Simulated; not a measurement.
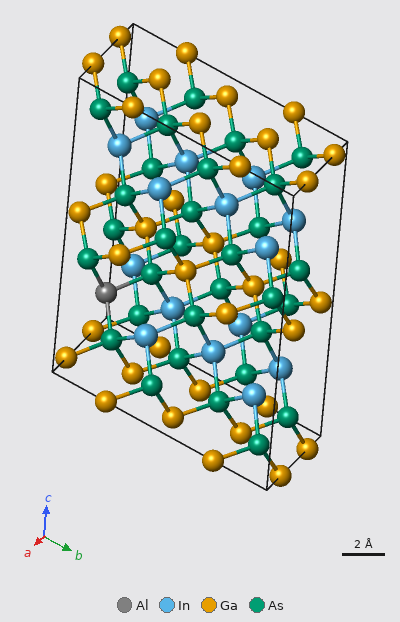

The structure as given in the input (ball-and-stick view of the cell of the calculation, seen slightly off an axis). An atom can appear more than once, as a periodic image.

# Run report: AlIn15Ga16As32, single-point calculation (part 1 of 2)

AlIn15Ga16As32 (defect cell, 64 atoms in the cell), computed with DFT PBE, scalar-relativistic, plane waves, PAW, spin-polarised.

The structure derives from a Materials Project entry.

Input
```yaml
crystal:
  lattice:
    - [-8.450002, -8.450002, 0.0]
    - [8.450002, -8.450002, 0.0]
    - [0.0, 8.450002, 11.924296]
  atoms:
    - { symbol: Al, position: [0.6250221912, 0.1251298968, 0.2503075698] }
    - { symbol: In, position: [0.8748300394, 0.3747930658, 0.7497224644] }
    - { symbol: In, position: [0.6247979267, 0.124790257, 0.7504617449] }
    - { symbol: In, position: [0.8726901244, 0.3727876028, 0.2497314199] }
    - { symbol: In, position: [0.6251266756, 0.624443794, 0.7497711662] }
    - { symbol: In, position: [0.873098645, 0.8773321337, 0.2504890205] }
    - { symbol: In, position: [0.1249692445, 0.1249315013, 0.2500208228] }
    - { symbol: In, position: [0.3749681079, 0.3750699637, 0.7502482165] }
    - { symbol: In, position: [0.6249568353, 0.6250813501, 0.2500133939] }
    - { symbol: In, position: [0.8750093388, 0.8749950294, 0.7502890679] }
    - { symbol: In, position: [0.1243718431, 0.1252001931, 0.7496359479] }
    - { symbol: In, position: [0.3770879394, 0.373236095, 0.2503374347] }
    - { symbol: In, position: [0.125554149, 0.6256689706, 0.7504941687] }
    - { symbol: In, position: [0.3768047333, 0.8768686024, 0.2494774388] }
    - { symbol: In, position: [0.1249105354, 0.6249318904, 0.2502335717] }
    - { symbol: In, position: [0.3750702926, 0.8751563362, 0.7503785467] }
    - { symbol: Ga, position: [0.7489207823, 0.0011374448, 0.0032122832] }
    - { symbol: Ga, position: [-0.0038853346, 0.2489098214, 0.4971859409] }
    - { symbol: Ga, position: [0.748367147, 0.0009925511, 0.4972242452] }
    - { symbol: Ga, position: [-0.0009293201, 0.2496303323, -1.104e-05] }
    - { symbol: Ga, position: [0.7489976676, 0.4962453937, 0.4972843161] }
    - { symbol: Ga, position: [0.0008633181, 0.7502472744, 0.0001144617] }
    - { symbol: Ga, position: [0.2540198838, 0.0018691372, 0.0030548934] }
    - { symbol: Ga, position: [0.5010113584, 0.2480650904, 0.4971616841] }
    - { symbol: Ga, position: [0.7496320388, 0.4992449379, 1.19359e-05] }
    - { symbol: Ga, position: [-0.0003608196, 0.7507816648, 0.5001772114] }
    - { symbol: Ga, position: [0.2491587267, 0.0003321635, 0.5001045004] }
    - { symbol: Ga, position: [0.5011737026, 0.2489482168, 0.0030049577] }
    - { symbol: Ga, position: [0.2508658227, 0.4996142278, 0.5001488272] }
    - { symbol: Ga, position: [0.5018187517, 0.754059704, 0.003055552] }
    - { symbol: Ga, position: [0.2503025059, 0.5006837101, 1.81957e-05] }
    - { symbol: Ga, position: [0.5003877591, 0.7493269531, 0.5001040452] }
    - { symbol: As, position: [0.8071955809, 0.0705015843, 0.3777130662] }
    - { symbol: As, position: [0.8163743265, 0.066879636, 0.886783961] }
    - { symbol: As, position: [0.5703451793, 0.3072766124, 0.3776636668] }
    - { symbol: As, position: [0.8181148952, 0.5677329732, 0.8858544899] }
    - { symbol: As, position: [0.3173745736, 0.0671634364, 0.3853129049] }
    - { symbol: As, position: [0.5669345253, 0.3165136484, 0.8866723163] }
    - { symbol: As, position: [0.8178941572, 0.5678838949, 0.3853164442] }
    - { symbol: As, position: [0.3171686854, 0.0680194219, 0.8852283101] }
    - { symbol: As, position: [0.5678611094, 0.8172511963, 0.885253242] }
    - { symbol: As, position: [0.0678133876, 0.3179797035, 0.385307046] }
    - { symbol: As, position: [0.3196815212, 0.5702059112, 0.886735128] }
    - { symbol: As, position: [0.5672475523, 0.8175480166, 0.3853403647] }
    - { symbol: As, position: [0.0676625378, 0.3180391368, 0.8858781281] }
    - { symbol: As, position: [0.3183645346, 0.5662983227, 0.3847125683] }
    - { symbol: As, position: [0.0701330648, 0.8197313066, 0.8867932179] }
    - { symbol: As, position: [0.0661674435, 0.8182695508, 0.384666701] }
    - { symbol: As, position: [0.9328511768, 0.4328991862, 0.6150497814] }
    - { symbol: As, position: [0.6821415468, 0.1820211433, 0.6150140667] }
    - { symbol: As, position: [0.9316860596, 0.4317769722, 0.1155944339] }
    - { symbol: As, position: [0.6795721137, 0.1797090594, 0.122753945] }
    - { symbol: As, position: [0.9326470801, 0.9319976831, 0.11494473] }
    - { symbol: As, position: [0.433608244, 0.4302619318, 0.6136661554] }
    - { symbol: As, position: [0.6827864046, 0.6822887751, 0.1149023044] }
    - { symbol: As, position: [0.930344232, 0.9335115498, 0.6138021211] }
    - { symbol: As, position: [0.1800034493, 0.1832293308, 0.6136507706] }
    - { symbol: As, position: [0.4321343639, 0.4326513114, 0.1149117445] }
    - { symbol: As, position: [0.6830817216, 0.6799814399, 0.6136854991] }
    - { symbol: As, position: [0.1821351923, 0.1828129277, 0.1149060824] }
    - { symbol: As, position: [0.4429292161, 0.9430646453, 0.1226643634] }
    - { symbol: As, position: [0.1837500034, 0.6835883461, 0.1157754596] }
    - { symbol: As, position: [0.4319381549, 0.9320213893, 0.614411756] }
    - { symbol: As, position: [0.1823318958, 0.682242441, 0.6143810513] }
magnetization:
  spin_polarized: true
basis:
  ecutwfc: 420
  fft_grid_basis: typed
kpoints:
  mp_grid: { grid: [1, 1, 1] }
hamiltonian:
  xc: pbe
  pseudopotentials: { kind: paw }
scf:
  occupations: { method: gaussian, width: 0.05 }
  n_extra_bands: 23
output:
  forces: true
  stress: false
  eigenvalues: true
  bader: false
  write_density: false
  volumetric_format: npy
  populations: true
  band_densities:
    - { e_range: [-0.25, 0.25] }
    - { e_range: [-1.2, 0.0] }
    - { e_range: [0.0, 1.2] }
    - { e_range: [-0.11, 0.03] }
    - { e_range: [-0.36, -0.3] }
    - { e_range: [0.52, 0.58] }
    - { e_range: [0.99, 1.08] }
  dos:
    e_range: [-30, 8]
    de: 0.02
    method: { smearing: { sigma: 0.03, scheme: gaussian } }
    projected: { site_lists: { Al: [Al], As: [As], Ga: [Ga], In: [In] } }
checkpoint:
  read: start.run
  write: ck
  compress: false
  write_wavefunctions: false
  write_every: 100000
```

Run on 8 threads of Arm Neoverse V1, 24 GiB of memory available, shared host.

Launch command:
```bash
dft run input.yaml --threads 8 --pin off --max-ram 16384MiB --backend cpu --events-out ev --progress --plain --runs-dir out
```

What the program printed
```
Warning: checkpoint.read: spin seed differs: saved 9bf31219874d…, current ec00cef56297…; the loaded state replaces the seed-built initial guess (but the starting_ns of a DFT+U solve that opens without the state's occupation matrices), so the run may converge into the producing seed's basin, or, where the symmetry group that follows from this deck's starting moments and starting_ns does not hold the saved magnetisation, lose that magnetisation at its first build. Where atoms have moved since the state was saved, this difference can also decide whether moments are moved with them. A self-consistent run of this deck without the state starts from its starting moments and, under a DFT+U term, its starting_ns
scf.n_extra_bands = 23 over 443 filled bands (N_el = 886.0): the run solves 466 bands
Engine: dft, aarch64-unknown-linux-gnu
Pseudopotentials: kind: paw
Pseudopotential: Al, paw, valence charge 3, recommended cutoff 420 eV (normal), Al.paw
Pseudopotential: In, paw, valence charge 13, recommended cutoff 420 eV (normal), In.paw
Pseudopotential: Ga, paw, valence charge 13, recommended cutoff 420 eV (normal), Ga.paw
Pseudopotential: As, paw, valence charge 15, recommended cutoff 420 eV (normal), As.paw
Functional definition: PBE
  parameter kappa = 0.804
  parameter beta = 0.06672455060314922
  exchange = pbe_x(kappa = kappa, mu = beta*pi^2/3)
  correlation = pbe_c(beta = beta)
Crystal: 64 atoms, lattice volume = 1702.850 Å³
Basis set: ecut = 420 eV, 33395 PW (Γ), exchange–correlation on 160×160×200 points (8 copies of the dense FFT grid, shifted against one another)
Bands: 466, of which v1, the nominal top of the filled ones, is band 443 counted from 1 (442 counted from 0)
Symmetry: 1 space group operations
Space group: P1 (ITA 1), of the structure as read, at distance tolerance 1.2e-4 Å
k-points: 1
Non-local potential: Al, projectors of the file, l = 0: 2, l = 1: 2, l = 2: 1
Non-local potential: In, projectors of the file, l = 0: 2, l = 1: 2, l = 2: 2, l = 3: 2
Non-local potential: Ga, projectors of the file, l = 0: 2, l = 1: 2, l = 2: 3, l = 3: 1
Non-local potential: As, projectors of the file, l = 0: 2, l = 1: 2, l = 2: 3, l = 3: 1
PAW form: soft (Blöchl's): semilocal exchange-correlation on the pseudo side does not see the compensation charge
PAW one-centre angular grid: Al, 110 points (default); XC on 64 Gauss nodes
PAW one-centre angular grid: In, 590 points (default); XC on 64 Gauss nodes
PAW one-centre angular grid: Ga, 590 points (default); XC on 64 Gauss nodes
PAW one-centre angular grid: As, 590 points (default); XC on 64 Gauss nodes
Initial density: read from a saved state, or passed on in memory by an earlier SCF of this step, an earlier step, the calling program or the single point that the run made first
Stability of the state it starts from, as read at its close in the collinear treatment: not read negative (Ritz values of 1 − χ₀K, real part plus size of imaginary part, from 0.94 to 0.95, by its mixing steps under no symmetry); its run was given moments
Initial wavefunctions: pseudopotential atomic-orbital guess
Functional: x = pbe(κ = 0.804, μ = 0.2195149727645171), c = pbe(β = 0.06672455060314922)
iter 1 solved again at ethr=1.85e-7 eV; its pass at ethr=3.10e-3 eV (dr2=1.64e-3 eV) is discarded
SCF iter   1: F=—  HF=-300444.893807 eV  |F-HF|=—  |Δ(HF+E_count)|=         —  Δρ=9.00e-7 (↑9.00e-7 ↓7.90e-7)  dr2=9.74e-8  dr2_m=1.01e-9  M=0.001 μB ∫|m|=0.001 μB  β_m=0.30  ethr=1.85e-7  ⟨swp⟩=3.0  Hψ=5742  notcnv=0
eigensolver tolerance schedule: the retry pair's looser diagonalisation over-reported the residual by 16793.66 of it (diagonalisation noise at an unbounded share of the residual, at the tolerance the schedule requests for it); recorded, not acted on — ethr = c·dr2/N_el stays at c = 1.0e-1
preconditioner: auto → Kerker (q_TF=auto, 2.447 Å⁻¹)  [metal: Δε(μ)=0.002 eV  Ē_g=11.984 eV  σ=0.050 eV  W_gap=0.02  n_scr=436 (ndim 8)  ℏωp=21.4 eV  f_vac=0.102  D(μ)=46.63/eV (n_scr^D=312)]
spin=Collinear: Kerker preconditioning applied to the charge; magnetization (m = ρ↑ − ρ↓) channel mixes plain (no charge-response kernel on spin).
SCF iter   2: F=—  HF=-300444.894127 eV  |F-HF|=—  |Δ(HF+E_count)|=   3.20e-4  Δρ=6.12e-7 (↑6.12e-7 ↓5.88e-7)  dr2=6.41e-8  dr2_m=8.80e-10  M=0.001 μB ∫|m|=0.001 μB  β_m=0.30  ethr=1.10e-11  ⟨swp⟩=8.0  Hψ=4794  notcnv=0
SCF iter   3: F=-300444.894127 eV  HF=-300444.894127 eV  |F-HF|=3.34e-8  |Δ(HF+E_count)|=  2.33e-10  Δρ=4.77e-7 (↑4.77e-7 ↓4.46e-7)  dr2=5.24e-8  dr2_m=7.62e-10  M=0.001 μB ∫|m|=0.001 μB  ethr=7.24e-12  ⟨swp⟩=2.0  Hψ=2268  notcnv=0
SCF 1 converged in 3 iterations: F = -300444.894127 eV  dr2 = 5.24e-8
  greatest PAW one-centre occupation: 0.999 electrons in one spin orbital (limit 2), on the As atom at site 36 (counted from 0), in its partial waves of l = 2
NSCF: frozen V_eff on 1 k-points
SCF converged after 3 iterations
Magnetization: 0.0010 μB (443.0005 up, 442.9995 down)
Absolute magnetization: 0.0012 μB (∫|ρ↑−ρ↓|, with the PAW one-centre terms)
Spin contamination: 0.0000 ħ² per cell (⟨S²⟩ above its minimum at these occupations)
Per-site moments (μB) at R_I (Å): [(1.677322891204069e-6, 1.036259138481797), (1.6652081237085984e-6, 1.0967967708212323), (1.5618664738427206e-6, 1.096975338878754), (1.3049361136233877e-6, 1.0971492060897068), (1.560213886670223e-6, 1.097218673937821), (1.3023620431902477e-6, 1.0966655643141823), (1.869342715320251e-6, 1.0963054414605773), (8.491779777362788e-7, 1.1009856469056716), (1.8702774552190725e-6, 1.096299932375012), (8.506141659372093e-7, 1.1010165514699195), (1.563748215635258e-6, 1.0972842705623547), (1.301406088900701e-6, 1.0966419066695137), (1.5625389715504752e-6, 1.0969825886446942), (1.3073817167168524e-6, 1.097449648349168), (6.31011331147905e-7, 1.0993384632945264), (1.6686711003445633e-6, 1.097135445598731), (3.4013985885910914e-7, 1.0382198100895565), (3.411466448736401e-7, 1.038479131205111), (3.43321880234684e-7, 1.0385334194919327), (5.531547191077195e-7, 1.0383459869553981), (3.409605762459598e-7, 1.0382872852580354), (5.482736741684323e-7, 1.0383607664755001), (3.4110592111039183e-7, 1.0382631262842532), (3.3933984475427917e-7, 1.038466177504615), (5.475667783378783e-7, 1.038296102527468), (5.526062880712344e-7, 1.0379004460105987), (5.495839375631356e-7, 1.0378845119514477), (3.4174903065327107e-7, 1.0382197884607969), (5.489751749498737e-7, 1.0380382719688197), (3.461038076872194e-7, 1.0379324773012684), (5.501456683618731e-7, 1.038227884930307), (5.470228602463151e-7, 1.0378264735002578), (1.488892728400345e-5, 1.0363469398048795), (1.829074622635551e-5, 1.0407158641095686), (1.49523550887669e-5, 1.0362611417554068), (1.8573600213550292e-5, 1.0398647489287276), (1.972002560789365e-5, 1.0378845119514477), (1.826048104520237e-5, 1.0406203314298712), (1.9686437902772916e-5, 1.0379004460105987), (1.812368963614652e-5, 1.0382197884607969), (1.8098138599807512e-5, 1.0379324773012684), (1.9694546178411625e-5, 1.0380382719688197), (1.826345323306919e-5, 1.0407514070301047), (1.971430514055112e-5, 1.0378264735002578), (1.855918260235151e-5, 1.0397873708602634), (1.5596880024781404e-5, 1.0389644172629202), (1.8250539403339353e-5, 1.0405304932092643), (1.559525888604836e-5, 1.0388958967500306), (1.8104153690204963e-5, 1.038300797131174), (1.8126987899438766e-5, 1.038466177504615), (1.5606837489664067e-5, 1.039076377573285), (1.4925288466898159e-5, 1.0364574147996928), (1.9620587330773367e-5, 1.0383607664755001), (1.832873571577425e-5, 1.0411052471814601), (1.9610025038303398e-5, 1.038296102527468), (1.8286946911152015e-5, 1.04118373463832), (1.825682116912873e-5, 1.041057382644839), (1.9616844997163817e-5, 1.038227884930307), (1.829007702677478e-5, 1.0411121848194786), (1.9626597651437598e-5, 1.0383459869553981), (1.4862674686382642e-5, 1.036259138481797), (1.5619457719236703e-5, 1.039352687711302), (1.8551396745763144e-5, 1.0402467459218434), (1.8553280775009254e-5, 1.0402582883054456)]
Free energy (F): -300444.894127 eV
Harris-Foulkes:  -300444.894127 eV  (|F-HF|=3.34e-8)
Internal energy: -300444.835835 eV  (E = F + TS)
E sigma→0 (E₀):  -300444.864981 eV
Entropy (-TS):   -0.058292 eV (-0.911 meV/atom)
Fermi energy:    7.163886 eV
```

Run time: the run behind this (64 atoms in its input, 3 SCF iterations) took 67 s (wall time) on 8 threads of Arm Neoverse V1. The machine was shared, so the time is rough. The program was a development build.
